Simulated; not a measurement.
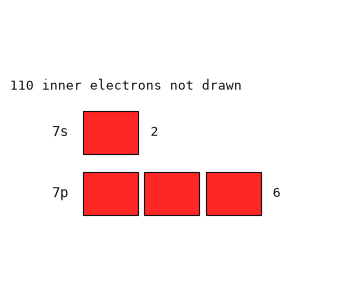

Figure 1. The outer shells as the input fills them: a box for each of the 2l + 1 orbitals, shaded by the share of the shell that is filled, with the electron count at the right.

**Atomic calculation for Og**

System: atomic oganesson (Og) in the configuration [Rn] 5f14 6d10 7s2 7p6.
Method: scalar-relativistic Kohn-Sham, LDA (Slater exchange, Perdew-Wang correlation), spin-polarised, spherical densities, finite nucleus (the in-house radial solver).

### The input
```
Z 118
configuration [Rn] 5f14 6d10 7s2 7p6
relativity scalar-relativistic
functional lda,pw
spin polarised
nucleus finite rms 6.1352 fm
c 137.035999084
response adiabatic LDA kernel
```

Energies in input and log are in hartree, lengths in bohr (the nuclear radius in fm).

Hardware: 1 CPU thread, shared host.

### Log
```
1s      1   1.0000       -8177.76157954
2s      1   1.0000       -1712.19283604
2p      1   3.0000       -1232.28052915
3s      1   1.0000        -465.36741743
3p      1   3.0000        -338.33143068
3d      1   5.0000        -269.77253677
4s      1   1.0000        -137.06141222
4p      1   3.0000         -96.06000517
4d      1   5.0000         -70.06712657
4f      1   7.0000         -47.03411090
5s      1   1.0000         -37.95999429
5p      1   3.0000         -24.07107330
5d      1   5.0000         -14.38816160
5f      1   7.0000          -5.69552711
6s      1   1.0000          -8.16629921
6p      1   3.0000          -4.12506432
6d      1   5.0000          -1.33314291
7s      1   1.0000          -1.02994862
7p      1   3.0000          -0.26870770
1s      2   1.0000       -8177.76157954
2s      2   1.0000       -1712.19283604
2p      2   3.0000       -1232.28052915
3s      2   1.0000        -465.36741743
3p      2   3.0000        -338.33143068
3d      2   5.0000        -269.77253677
4s      2   1.0000        -137.06141222
4p      2   3.0000         -96.06000517
4d      2   5.0000         -70.06712657
4f      2   7.0000         -47.03411090
5s      2   1.0000         -37.95999429
5p      2   3.0000         -24.07107330
5d      2   5.0000         -14.38816160
5f      2   7.0000          -5.69552711
6s      2   1.0000          -8.16629921
6p      2   3.0000          -4.12506432
6d      2   5.0000          -1.33314291
7s      2   1.0000          -1.02994862
7p      2   3.0000          -0.26870770
Etot -54131.18077591453
Ekin 75493.87396641407
Encl -147722.11404279014
Eh 18827.75593661477
Exc -730.696636153235
err 2.1777610714324563e-08
it 13
```

### Orbitals

| orbital | occupation | energy (eV) | ⟨r⟩ (bohr) | outer maximum (bohr) |
| --- | --- | --- | --- | --- |
| 1s up | 1 | −222528.2 | 0.008808 | 0.00449 |
| 1s down | 1 | −222528.2 | 0.008808 | 0.00449 |
| 2s up | 1 | −46591.1 | 0.03709 | 0.0307 |
| 2s down | 1 | −46591.1 | 0.03709 | 0.0307 |
| 2p up | 3 | −33532.1 | 0.03877 | 0.0296 |
| 2p down | 3 | −33532.1 | 0.03877 | 0.0296 |
| 3s up | 1 | −12663.3 | 0.09766 | 0.0900 |
| 3s down | 1 | −12663.3 | 0.09766 | 0.0900 |
| 3p up | 3 | −9206.5 | 0.1093 | 0.101 |
| 3p down | 3 | −9206.5 | 0.1093 | 0.101 |
| 3d up | 5 | −7340.9 | 0.1015 | 0.0839 |
| 3d down | 5 | −7340.9 | 0.1015 | 0.0839 |
| 4s up | 1 | −3729.6 | 0.2082 | 0.200 |
| 4s down | 1 | −3729.6 | 0.2082 | 0.200 |
| 4p up | 3 | −2613.9 | 0.2387 | 0.229 |
| 4p down | 3 | −2613.9 | 0.2387 | 0.229 |
| 4d up | 5 | −1906.6 | 0.2470 | 0.233 |
| 4d down | 5 | −1906.6 | 0.2470 | 0.233 |
| 4f up | 7 | −1279.9 | 0.2331 | 0.195 |
| 4f down | 7 | −1279.9 | 0.2331 | 0.195 |
| 5s up | 1 | −1032.9 | 0.4066 | 0.396 |
| 5s down | 1 | −1032.9 | 0.4066 | 0.396 |
| 5p up | 3 | −655.007 | 0.4780 | 0.462 |
| 5p down | 3 | −655.007 | 0.4780 | 0.462 |
| 5d up | 5 | −391.522 | 0.5353 | 0.506 |
| 5d down | 5 | −391.522 | 0.5353 | 0.506 |
| 6s up | 1 | −222.216 | 0.8022 | 0.767 |
| 6s down | 1 | −222.216 | 0.8022 | 0.767 |
| 5f up | 7 | −154.983 | 0.6112 | 0.546 |
| 5f down | 7 | −154.983 | 0.6112 | 0.546 |
| 6p up | 3 | −112.249 | 0.9995 | 0.934 |
| 6p down | 3 | −112.249 | 0.9995 | 0.934 |
| 6d up | 5 | −36.277 | 1.299 | 1.15 |
| 6d down | 5 | −36.277 | 1.299 | 1.15 |
| 7s up | 1 | −28.026 | 1.790 | 1.61 |
| 7s down | 1 | −28.026 | 1.790 | 1.61 |
| 7p up | 3 | −7.312 | 2.692 | 2.26 |
| 7p down | 3 | −7.312 | 2.692 | 2.26 |

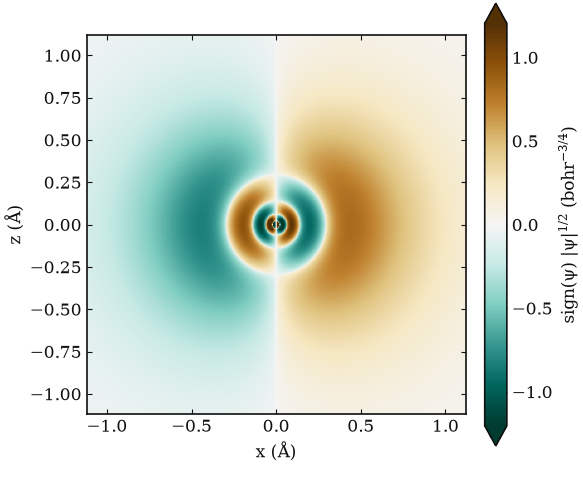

Figure 2. The 6p(x) orbital. The radial function comes from the spherical calculation and is multiplied by a real spherical harmonic; the overall sign is chosen so that the largest lobe of P(r) is positive; at the scalar-relativistic level it is the large component. In the xz plane through the nucleus, the colour gives the signed square root of ψ. (1 bohr = 0.529 Å.) It has the nodal plane yz and 4 radial nodes, at r = 0.0420, 0.119, 0.264 and 0.557 bohr. The outermost maximum of P² lies at 0.934 bohr, ⟨r⟩ = 0.999 bohr, 90 % of the charge lies within 1.41 bohr, and the eigenvalue is −112.2 eV, with 6 electrons in the shell.

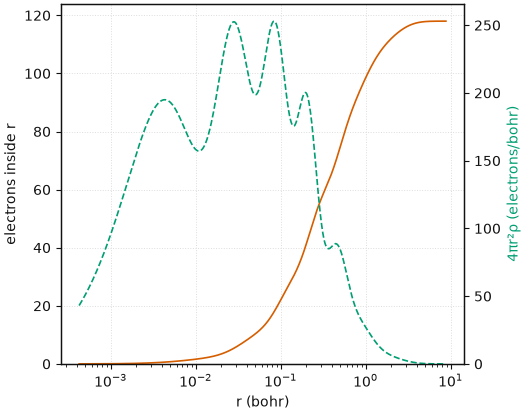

Figure 3. The number of electrons inside radius r (solid) and the radial density 4πr²ρ (dashed). The count levels off at 118 electrons. Half of them lie within 0.322 bohr, 90 % within 1.39 bohr and 99 % within 3.45 bohr. The radial density has minima at 0.0110, 0.0506, 0.142 and 0.368 bohr, where the count stands at 1.8, 10.4, 30.2 and 63.0; these part the shells that the density resolves.

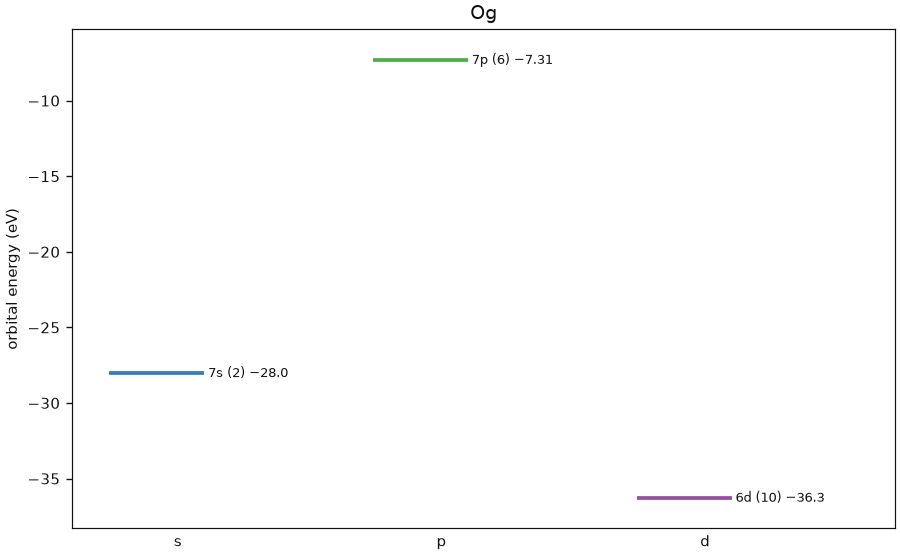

Figure 4. The outer levels are drawn (occupations in brackets). The highest occupied level is 7p at −7.31 eV. From the top down the occupied levels run 7p (−7.31 eV), 7s (−28.0 eV), 6d (−36.3 eV).

### Summary

| quantity | value |
| --- | --- |
| outcome | converged |
| total energy | −54131.1808 hartree |
| kinetic energy | 75493.8740 hartree |
| electron–nucleus energy | −147722.1140 hartree |
| Hartree energy | 18827.7559 hartree |
| exchange–correlation energy | −730.696636 hartree |
| radius at density 0.001 e/bohr³ | 4.78 bohr |
| SCF iterations | 13 |
| wall time | 2.4 s |
